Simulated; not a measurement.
# Geometry relaxation, with input and output: C16H20Si17 (part 1 of 5)

- system: C16H20Si17 (slab, 53 atoms in the cell)
- method: DFT PBE+D3(BJ), scalar-relativistic, plane waves, PAW, no spin polarisation

The structure derives from an entry of the Crystallography Open Database. The input holds or restrains some coordinates. Forces given for the steps count only the free coordinates. It belongs to a series of runs on one base structure; here: 1 SiH4 a cell, inverted, over a top H site.

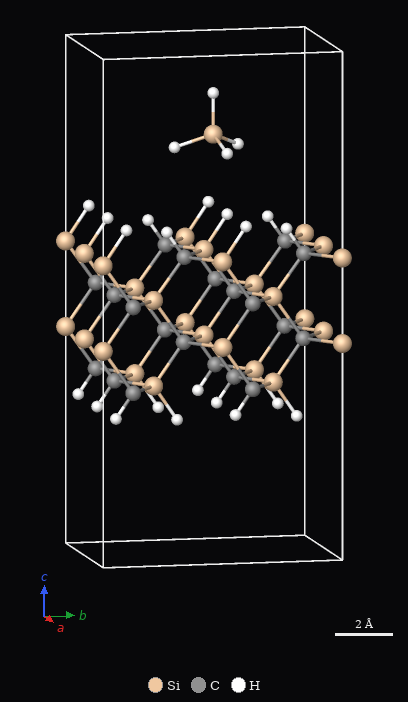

Fig. 1: The input geometry (ball-and-stick view of the cell of the calculation, with the vacuum cut short, seen slightly off an axis). An atom can appear more than once, as a periodic image.

## Input
```yaml
crystal:
  lattice:
    - [6.1499993419, 0.0, 0.0]
    - [0.0, 8.697412478, 0.0]
    - [0.0, 0.0, 26.9502096595]
  atoms:
    - { symbol: Si, position: [0.25, 0.75, 0.3404706379] }
    - { symbol: Si, position: [0.25, 0.25, 0.3404706379] }
    - { symbol: Si, position: [0.75, 0.75, 0.3404706379] }
    - { symbol: Si, position: [0.75, 0.25, 0.3404706379] }
    - { symbol: C, position: [0.5, 0.125, 0.3404706379] }
    - { symbol: C, position: [0.5, 0.625, 0.3404706379] }
    - { symbol: C, position: [0.0, 0.125, 0.3404706379] }
    - { symbol: C, position: [0.0, 0.625, 0.3404706379] }
    - { symbol: Si, position: [0.5, 0.5, 0.3975202808] }
    - { symbol: Si, position: [0.5, 0.0, 0.3975202808] }
    - { symbol: Si, position: [0.0, 0.5, 0.3975202808] }
    - { symbol: Si, position: [0.0, 0.0, 0.3975202808] }
    - { symbol: C, position: [0.75, 0.875, 0.3975202808] }
    - { symbol: C, position: [0.75, 0.375, 0.3975202808] }
    - { symbol: C, position: [0.25, 0.875, 0.3975202808] }
    - { symbol: C, position: [0.25, 0.375, 0.3975202808] }
    - { symbol: Si, position: [0.75, 0.2497079468, 0.4545065266] }
    - { symbol: Si, position: [0.75, 0.7497079468, 0.4545065266] }
    - { symbol: Si, position: [0.25, 0.2497079468, 0.4545065266] }
    - { symbol: Si, position: [0.25, 0.7497079468, 0.4545065266] }
    - { symbol: C, position: [0.0, 0.6251894389, 0.4546506805] }
    - { symbol: C, position: [0.0, 0.1251894389, 0.4546506805] }
    - { symbol: C, position: [0.5, 0.6251894389, 0.4546506805] }
    - { symbol: C, position: [0.5, 0.1251894389, 0.4546506805] }
    - { symbol: Si, position: [0.0, -0.0006178999, 0.5113963822] }
    - { symbol: Si, position: [0.0, 0.4993821001, 0.5113963822] }
    - { symbol: Si, position: [0.5, -0.0006178999, 0.5113963822] }
    - { symbol: Si, position: [0.5, 0.4993821001, 0.5113963822] }
    - { symbol: C, position: [0.25, 0.3777910768, 0.5107400218] }
    - { symbol: C, position: [0.25, 0.8777910768, 0.5107400218] }
    - { symbol: C, position: [0.75, 0.3777910768, 0.5107400218] }
    - { symbol: C, position: [0.75, 0.8777910768, 0.5107400218] }
    - { symbol: H, position: [0.25, 0.8478210752, 0.294571076] }
    - { symbol: H, position: [0.25, 0.3478210752, 0.294571076] }
    - { symbol: H, position: [0.75, 0.8478210752, 0.294571076] }
    - { symbol: H, position: [0.75, 0.3478210752, 0.294571076] }
    - { symbol: H, position: [0.5, 0.0528243133, 0.3069411194] }
    - { symbol: H, position: [0.5, 0.5528243133, 0.3069411194] }
    - { symbol: H, position: [0.0, 0.0528243133, 0.3069411194] }
    - { symbol: H, position: [0.0, 0.5528243133, 0.3069411194] }
    - { symbol: H, position: [0.0, 0.0967958106, 0.5574429115] }
    - { symbol: H, position: [0.0, 0.5967958106, 0.5574429115] }
    - { symbol: H, position: [0.5, 0.0967958106, 0.5574429115] }
    - { symbol: H, position: [0.5, 0.5967958106, 0.5574429115] }
    - { symbol: H, position: [0.25, 0.3052915853, 0.5442849573] }
    - { symbol: H, position: [0.25, 0.8052915853, 0.5442849573] }
    - { symbol: H, position: [0.75, 0.3052915853, 0.5442849573] }
    - { symbol: H, position: [0.75, 0.8052915853, 0.5442849573] }
    - { symbol: H, position: [0.2762617041, 0.5735473278, 0.7116606356] }
    - { symbol: Si, position: [0.2762617041, 0.5735473278, 0.6567445508] }
    - { symbol: H, position: [0.5, 0.5967958106, 0.6379617656] }
    - { symbol: H, position: [0.1928637878, 0.4249213162, 0.6379617656] }
    - { symbol: H, position: [0.1359235998, 0.6989410371, 0.6379617656] }
basis:
  ecutwfc: 420
kpoints:
  mp_grid: { grid: [3, 2, 1] }
hamiltonian:
  xc: pbe
  dispersion: d3bj
scf:
  occupations: { method: gaussian, width: 0.05 }
output:
  forces: true
  eigenvalues: true
  write_density: true
  write_potential: true
  elf: true
  volumetric_format: npy
relax:
  adjacent_minimum: "off"
  f_tol: 0.04
  max_steps: 100
  constraints: [{ sites: [0, 1, 2, 3, 4, 5, 6, 7, 8, 9, 10, 11, 12, 13, 14, 15] }]
efield:
  axis: 3
  dipole_correction: true
  ramp_width: 0.04
```

Launched with:
```bash
dft run input.yaml --threads 4 --pin off --max-ram 10240MiB --backend cpu --events-out ev --progress --plain --runs-dir out
```

## Output
```
Engine: dft, aarch64-unknown-linux-gnu
Pseudopotentials: kind: paw
Pseudopotential: Si, paw, valence charge 4, recommended cutoff 420 eV (normal), Si.paw
Pseudopotential: C, paw, valence charge 4, recommended cutoff 420 eV (normal), C.paw
Pseudopotential: H, paw, valence charge 1, recommended cutoff 420 eV (normal), H.paw
Functional definition: PBE
  parameter kappa = 0.804
  parameter beta = 0.06672455060314922
  exchange = pbe_x(kappa = kappa, mu = beta*pi^2/3)
  correlation = pbe_c(beta = beta)
Crystal: 53 atoms, lattice volume = 1441.542 Å³
Basis set: ecut = 420 eV, 28247 PW (Γ), exchange–correlation on 90×120×384 points (8 copies of the dense FFT grid, shifted against one another)
Bands: 129, of which v1, the nominal top of the filled ones, is band 76 counted from 1 (75 counted from 0)
Symmetry: 1 space group operations
Space group: P1 (ITA 1), of the structure as read, at distance tolerance 1.1e-4 Å
k-points: 4 of 6 (time reversal used)
Non-local potential: Si, projectors of the file, l = 0: 2, l = 1: 2, l = 2: 2
Non-local potential: C, projectors of the file, l = 0: 2, l = 1: 2, l = 2: 1
Non-local potential: H, projectors of the file, l = 0: 2, l = 1: 1
PAW form: soft (Blöchl's): semilocal exchange-correlation on the pseudo side does not see the compensation charge
PAW one-centre angular grid: Si, 110 points (default); XC on 64 Gauss nodes
PAW one-centre angular grid: C, 110 points (default); XC on 64 Gauss nodes
PAW one-centre angular grid: H, 110 points (default); XC on 64 Gauss nodes
Initial density: superposition of atomic densities (neutral atoms: chi_scale 0, normalization atom), corrected by the library's trained network
Initial wavefunctions: pseudopotential atomic-orbital guess
Functional: x = pbe(κ = 0.804, μ = 0.2195149727645171), c = pbe(β = 0.06672455060314922)
SCF iter   1: F=—  HF=-15156.158412 eV  |F-HF|=—  |Δ(HF+E_count)|=         —  Δρ=2.59e-3  dr2=3.18e-1  ethr=1.77e-3  p=-0.158 e·Å  D=-1.98e-2 V/Å  ΔV_dip=0.53 eV  dr2_dipole=1.25e-2  V_vac-E_F(+/−)=4.05/3.52 eV  ⟨swp⟩=8.5  Hψ=3088  notcnv=0  defer=91
efield: sawtooth ramp at fractional position 0.9831 (placed from the atoms, in the widest stretch of the axis that holds none; the zero of the levels goes with the place), width 0.0400; the density the first Hamiltonian is built on has a dipole p = -0.158 e·Å; the dipole correction subtracts the counter field D = -1.98e-2 V/Å, which shifts the + side's vacuum level by +0.53 eV against the − side's; the planar-averaged density in the ramp window peaks in size at 6.3e-6 e/Å³
preconditioner: auto → Resta (q_TF=auto, 1.875 Å⁻¹)  ε∞=2.1  [insulator: Δε(μ)=2.341 eV  Ē_g=11.669 eV  σ=0.050 eV  W_gap=1.00  n_scr=158 (ndim 8)  ℏωp=12.1 eV  f_vac=0.611  D(μ)=0.00/eV (n_scr^D=0)  ε∞_Penn≈2.1  vacuum switching on, ρ_ref=9.9e-3 e/Å³]
SCF iter   2: F=—  HF=-15156.097221 eV  |F-HF|=—  |Δ(HF+E_count)|=   6.12e-2  Δρ=1.07e-3  dr2=3.02e-2  ethr=2.09e-4  p=-0.025 e·Å  D=-3.09e-3 V/Å  ΔV_dip=0.08 eV  dr2_dipole=1.58e-4  V_vac-E_F(+/−)=4.05/3.97 eV  ⟨swp⟩=2.8  Hψ=780  notcnv=0  defer=187
SCF iter   3: F=—  HF=-15156.094848 eV  |F-HF|=—  |Δ(HF+E_count)|=   2.37e-3  Δρ=4.75e-4  dr2=4.14e-3  ethr=1.99e-5  p=-0.027 e·Å  D=-3.45e-3 V/Å  ΔV_dip=0.09 eV  dr2_dipole=3.74e-4  V_vac-E_F(+/−)=3.98/3.89 eV  ⟨swp⟩=2.0  Hψ=586  notcnv=0  defer=187
SCF iter   4: F=—  HF=-15156.096072 eV  |F-HF|=—  |Δ(HF+E_count)|=   1.22e-3  Δρ=2.01e-4  dr2=1.55e-3  ethr=2.72e-6  p=0.008 e·Å  D=1.03e-3 V/Å  ΔV_dip=-0.03 eV  dr2_dipole=1.31e-4  V_vac-E_F(+/−)=3.90/3.92 eV  ⟨swp⟩=2.0  Hψ=813  notcnv=0  defer=187
SCF iter   5: F=—  HF=-15156.096075 eV  |F-HF|=—  |Δ(HF+E_count)|=   2.91e-6  Δρ=6.86e-5  dr2=8.09e-5  ethr=1.02e-6  p=0.004 e·Å  D=5.57e-4 V/Å  ΔV_dip=-0.02 eV  dr2_dipole=1.06e-5  V_vac-E_F(+/−)=3.90/3.92 eV  ⟨swp⟩=2.0  Hψ=643  notcnv=0  defer=187
SCF iter   6: F=-15156.096107 eV  HF=-15156.096105 eV  |F-HF|=1.82e-6  |Δ(HF+E_count)|=   2.99e-5  Δρ=2.45e-5  dr2=8.15e-6  ethr=2.63e-8  p=0.008 e·Å  D=1.03e-3 V/Å  ΔV_dip=-0.03 eV  dr2_dipole=1.05e-7  V_vac-E_F(+/−)=3.89/3.92 eV  ⟨swp⟩=33.0  Hψ=7181  notcnv=0
SCF 1 converged in 6 iterations: F = -15156.096107 eV  dr2 = 8.15e-6
  greatest PAW one-centre occupation: 0.649 electrons in one spin orbital (limit 2), on the C atom at site 28 (counted from 0), in its partial waves of l = 0
relax step   1: F+E_penalty+E_count = -15156.09610671 eV  Δ(F+E_penalty+E_count) = +0.000e0 eV  max|allowed force component| = 2.282e-1 eV/Å  Δτ_max = 0.0000 Å  (6 SCF iters, dr2 threshold 4.00e-5 eV, accepted)
Initial density: handed on by an earlier stage of this run
Initial wavefunctions: those handed on with the density
iter 1 solved again at ethr=1.81e-4 eV; its pass at ethr=3.10e-3 eV (dr2=2.75e-1 eV) is discarded
SCF iter   1: F=—  HF=-15156.171415 eV  |F-HF|=—  |Δ(HF+E_count)|=         —  Δρ=5.57e-3  dr2=2.84e-1  ethr=1.81e-4  p=0.008 e·Å  D=1.03e-3 V/Å  ΔV_dip=-0.03 eV  dr2_dipole=7.88e-4  V_vac-E_F(+/−)=3.90/3.93 eV  ⟨swp⟩=2.0  Hψ=1933  notcnv=0  defer=174
efield: sawtooth ramp at fractional position 0.9831 (handed on by an earlier solve), width 0.0400; the density the first Hamiltonian is built on has a dipole p = 0.008 e·Å; the dipole correction subtracts the counter field D = 1.03e-3 V/Å, which shifts the + side's vacuum level by -0.03 eV against the − side's; the planar-averaged density in the ramp window peaks in size at 1.4e-6 e/Å³
preconditioner: auto → Resta (q_TF=auto, 1.875 Å⁻¹)  ε∞=2.1  [insulator: Δε(μ)=2.397 eV  Ē_g=11.690 eV  σ=0.050 eV  W_gap=1.00  n_scr=158 (ndim 8)  ℏωp=12.1 eV  f_vac=0.609  D(μ)=0.00/eV (n_scr^D=0)  ε∞_Penn≈2.1  vacuum switching on, ρ_ref=9.9e-3 e/Å³]
SCF iter   2: F=—  HF=-15156.122931 eV  |F-HF|=—  |Δ(HF+E_count)|=   4.85e-2  Δρ=2.57e-3  dr2=5.31e-2  ethr=1.81e-4  p=-0.038 e·Å  D=-4.73e-3 V/Å  ΔV_dip=0.13 eV  dr2_dipole=5.19e-5  V_vac-E_F(+/−)=4.05/3.92 eV  ⟨swp⟩=2.0  Hψ=525  notcnv=0  defer=174
SCF iter   3: F=—  HF=-15156.116877 eV  |F-HF|=—  |Δ(HF+E_count)|=   6.05e-3  Δρ=3.64e-4  dr2=1.62e-3  ethr=3.50e-5  p=-0.001 e·Å  D=-1.53e-4 V/Å  ΔV_dip=0.00 eV  dr2_dipole=7.14e-5  V_vac-E_F(+/−)=3.94/3.94 eV  ⟨swp⟩=2.0  Hψ=525  notcnv=0  defer=174
SCF iter   4: F=—  HF=-15156.117077 eV  |F-HF|=—  |Δ(HF+E_count)|=   2.00e-4  Δρ=1.04e-4  dr2=6.49e-4  ethr=1.07e-6  p=-0.009 e·Å  D=-1.08e-3 V/Å  ΔV_dip=0.03 eV  dr2_dipole=1.59e-4  V_vac-E_F(+/−)=3.94/3.91 eV  ⟨swp⟩=2.0  Hψ=776  notcnv=0  defer=180
SCF iter   5: F=—  HF=-15156.116958 eV  |F-HF|=—  |Δ(HF+E_count)|=   1.19e-4  Δρ=3.37e-5  dr2=2.91e-5  ethr=4.27e-7  p=0.001 e·Å  D=1.79e-4 V/Å  ΔV_dip=-0.00 eV  dr2_dipole=2.32e-6  V_vac-E_F(+/−)=3.92/3.93 eV  ⟨swp⟩=2.0  Hψ=483  notcnv=0  defer=180
SCF iter   6: F=—  HF=-15156.116966 eV  |F-HF|=—  |Δ(HF+E_count)|=   8.61e-6  Δρ=1.46e-5  dr2=5.63e-6  ethr=2.14e-9  p=0.001 e·Å  D=1.11e-4 V/Å  ΔV_dip=-0.00 eV  dr2_dipole=2.20e-7  V_vac-E_F(+/−)=3.92/3.92 eV  ⟨swp⟩=28.2  Hψ=6344  notcnv=0
SCF iter   7: F=-15156.116966 eV  HF=-15156.116966 eV  |F-HF|=3.25e-7  |Δ(HF+E_count)|=   1.49e-7  Δρ=4.12e-6  dr2=1.77e-7  ethr=2.14e-9  p=0.001 e·Å  D=1.68e-4 V/Å  ΔV_dip=-0.00 eV  dr2_dipole=2.00e-9  V_vac-E_F(+/−)=3.92/3.92 eV  ⟨swp⟩=16.8  Hψ=4216  notcnv=0
SCF 2 converged in 7 iterations: F = -15156.116966 eV  dr2 = 1.77e-7
[... from here on the iterations of each SCF are left out, up to the last one ...]
relax step   2: F+E_penalty+E_count = -15156.11696639 eV  Δ(F+E_penalty+E_count) = -2.086e-2 eV  max|allowed force component| = 7.921e-2 eV/Å  Δτ_max = 0.1931 Å  (7 SCF iters, dr2 threshold 3.25e-6 eV, accepted)
efield: sawtooth ramp at fractional position 0.9831 (handed on by an earlier solve), width 0.0400; the density the first Hamiltonian is built on has a dipole p = 0.001 e·Å; the dipole correction subtracts the counter field D = 1.68e-4 V/Å, which shifts the + side's vacuum level by -0.00 eV against the − side's; the planar-averaged density in the ramp window peaks in size at 1.2e-6 e/Å³
preconditioner: auto → Resta (q_TF=auto, 1.875 Å⁻¹)  ε∞=2.1  [insulator: Δε(μ)=2.396 eV  Ē_g=11.703 eV  σ=0.050 eV  W_gap=1.00  n_scr=158 (ndim 8)  ℏωp=12.1 eV  f_vac=0.609  D(μ)=0.00/eV (n_scr^D=0)  ε∞_Penn≈2.1  vacuum switching on, ρ_ref=9.9e-3 e/Å³]
SCF 3 converged in 7 iterations: F = -15156.120337 eV  dr2 = 8.98e-9
relax step   3: F+E_penalty+E_count = -15156.12033696 eV  Δ(F+E_penalty+E_count) = -3.371e-3 eV  max|allowed force component| = 2.667e-2 eV/Å  Δτ_max = 0.0614 Å  (7 SCF iters, accepted)
efield: sawtooth ramp at fractional position 0.9831 (handed on by an earlier solve), width 0.0400; the density the first Hamiltonian is built on has a dipole p = 0.000 e·Å; the dipole correction subtracts the counter field D = 2.14e-5 V/Å, which shifts the + side's vacuum level by -0.00 eV against the − side's; the planar-averaged density in the ramp window peaks in size at 9.6e-7 e/Å³
preconditioner: auto → Resta (q_TF=auto, 1.875 Å⁻¹)  ε∞=2.1  [insulator: Δε(μ)=2.395 eV  Ē_g=11.692 eV  σ=0.050 eV  W_gap=1.00  n_scr=158 (ndim 8)  ℏωp=12.1 eV  f_vac=0.608  D(μ)=0.00/eV (n_scr^D=0)  ε∞_Penn≈2.1  vacuum switching on, ρ_ref=9.9e-3 e/Å³]
SCF 4 converged in 9 iterations: F = -15156.126605 eV  dr2 = 7.21e-10
relax step   4: F+E_penalty+E_count = -15156.12660512 eV  Δ(F+E_penalty+E_count) = -6.268e-3 eV  max|allowed force component| = 1.655e-1 eV/Å  Δτ_max = 0.1819 Å  (9 SCF iters, accepted)
efield: sawtooth ramp at fractional position 0.9831 (handed on by an earlier solve), width 0.0400; the density the first Hamiltonian is built on has a dipole p = -0.001 e·Å; the dipole correction subtracts the counter field D = -1.04e-4 V/Å, which shifts the + side's vacuum level by +0.00 eV against the − side's; the planar-averaged density in the ramp window peaks in size at 1.1e-6 e/Å³
preconditioner: auto → Resta (q_TF=auto, 1.875 Å⁻¹)  ε∞=2.1  [insulator: Δε(μ)=2.395 eV  Ē_g=11.695 eV  σ=0.050 eV  W_gap=1.00  n_scr=158 (ndim 8)  ℏωp=12.1 eV  f_vac=0.609  D(μ)=0.00/eV (n_scr^D=0)  ε∞_Penn≈2.1  vacuum switching on, ρ_ref=9.9e-3 e/Å³]
SCF 5 converged in 7 iterations: F = -15156.132816 eV  dr2 = 1.52e-7
relax step   5: F+E_penalty+E_count = -15156.13281587 eV  Δ(F+E_penalty+E_count) = -6.211e-3 eV  max|allowed force component| = 2.340e-1 eV/Å  Δτ_max = 0.1467 Å  (7 SCF iters, dr2 threshold 3.11e-6 eV, accepted)
efield: sawtooth ramp at fractional position 0.9831 (handed on by an earlier solve), width 0.0400; the density the first Hamiltonian is built on has a dipole p = -0.004 e·Å; the dipole correction subtracts the counter field D = -5.65e-4 V/Å, which shifts the + side's vacuum level by +0.02 eV against the − side's; the planar-averaged density in the ramp window peaks in size at 1.7e-6 e/Å³
preconditioner: auto → Resta (q_TF=auto, 1.875 Å⁻¹)  ε∞=2.1  [insulator: Δε(μ)=2.396 eV  Ē_g=11.702 eV  σ=0.050 eV  W_gap=1.00  n_scr=158 (ndim 8)  ℏωp=12.1 eV  f_vac=0.610  D(μ)=0.00/eV (n_scr^D=0)  ε∞_Penn≈2.1  vacuum switching on, ρ_ref=9.9e-3 e/Å³]
SCF 6 converged in 5 iterations: F = -15156.140817 eV  dr2 = 1.81e-5
relax step   6: F+E_penalty+E_count = -15156.14081693 eV  Δ(F+E_penalty+E_count) = -8.001e-3 eV  max|allowed force component| = 2.556e-1 eV/Å  Δτ_max = 0.1857 Å  (5 SCF iters, dr2 threshold 5.48e-5 eV, accepted)
efield: sawtooth ramp at fractional position 0.9831 (handed on by an earlier solve), width 0.0400; the density the first Hamiltonian is built on has a dipole p = -0.009 e·Å; the dipole correction subtracts the counter field D = -1.07e-3 V/Å, which shifts the + side's vacuum level by +0.03 eV against the − side's; the planar-averaged density in the ramp window peaks in size at 1.5e-6 e/Å³
preconditioner: auto → Resta (q_TF=auto, 1.875 Å⁻¹)  ε∞=2.1  [insulator: Δε(μ)=2.399 eV  Ē_g=11.709 eV  σ=0.050 eV  W_gap=1.00  n_scr=158 (ndim 8)  ℏωp=12.1 eV  f_vac=0.610  D(μ)=0.00/eV (n_scr^D=0)  ε∞_Penn≈2.1  vacuum switching on, ρ_ref=9.9e-3 e/Å³]
SCF 7 converged in 4 iterations: F = -15156.148172 eV  dr2 = 4.21e-5
relax step   7: F+E_penalty+E_count = -15156.14817150 eV  Δ(F+E_penalty+E_count) = -7.355e-3 eV  max|allowed force component| = 1.724e-1 eV/Å  Δτ_max = 0.1628 Å  (4 SCF iters, dr2 threshold 6.53e-5 eV, accepted)
efield: sawtooth ramp at fractional position 0.9831 (handed on by an earlier solve), width 0.0400; the density the first Hamiltonian is built on has a dipole p = -0.010 e·Å; the dipole correction subtracts the counter field D = -1.27e-3 V/Å, which shifts the + side's vacuum level by +0.03 eV against the − side's; the planar-averaged density in the ramp window peaks in size at 1.2e-6 e/Å³
preconditioner: auto → Resta (q_TF=auto, 1.875 Å⁻¹)  ε∞=2.1  [insulator: Δε(μ)=2.401 eV  Ē_g=11.715 eV  σ=0.050 eV  W_gap=1.00  n_scr=158 (ndim 8)  ℏωp=12.1 eV  f_vac=0.611  D(μ)=0.00/eV (n_scr^D=0)  ε∞_Penn≈2.1  vacuum switching on, ρ_ref=1.0e-2 e/Å³]
SCF 8 converged in 6 iterations: F = -15156.152126 eV  dr2 = 1.02e-6
relax step   8: F+E_penalty+E_count = -15156.15212555 eV  Δ(F+E_penalty+E_count) = -3.954e-3 eV  max|allowed force component| = 5.943e-2 eV/Å  Δτ_max = 0.1482 Å  (6 SCF iters, dr2 threshold 1.35e-5 eV, accepted)
```

Cost: the PBE+D3(BJ) relaxation behind this (53 atoms in its input) took 5.1 min (wall time) on 4 threads of Arm Neoverse V2, with a peak memory of 3 GiB. The host was shared with other jobs. The program was a development build.
